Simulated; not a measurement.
# B on the Al site in AlAs: how the atoms around it move

B on the Al site in AlAs, a crystal with space group F4̄3m: charge state −1, in a supercell of 54 atoms whose total spin moment was set to 1 μB. The atoms were relaxed with r²SCAN.

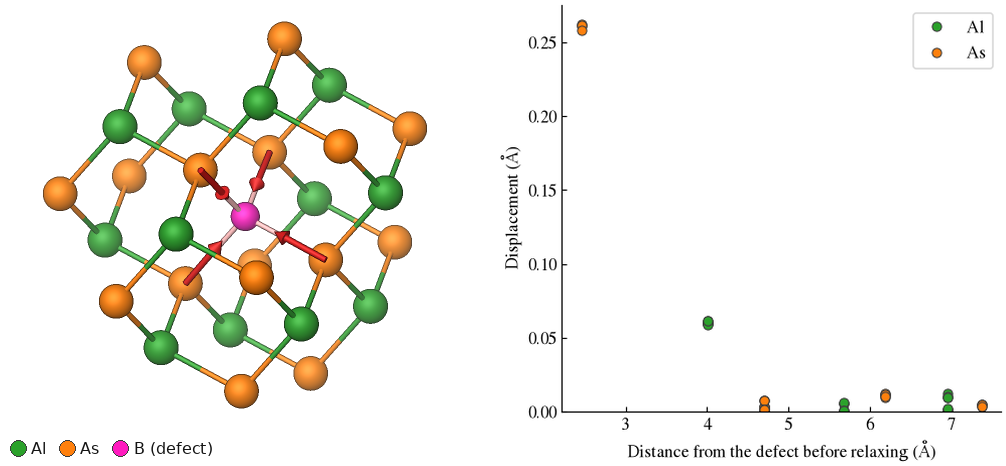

Left: the surroundings of the defect before relaxing, with arrows 6 times as long as the displacements. Right: how far each other atom moves.

The nearest neighbours of the B atom are four As. Their distance from it shrinks from 2.46 to 2.20 Å on average. The largest displacement of another atom is 0.26 Å; beyond 6.0 Å, half the shortest distance between a defect and its periodic image, no atom moves by more than 0.02 Å.

Measured cost: 26 min on 4 threads of Intel Xeon Platinum 8259CL at 2.50GHz (Skylake/Cascade Lake), shared host (relaxation of atoms, r2SCAN, spin-polarised, Al26BAs27, 54 atoms, charge -1, k-mesh 2×2×2, cutoff 500 eV).
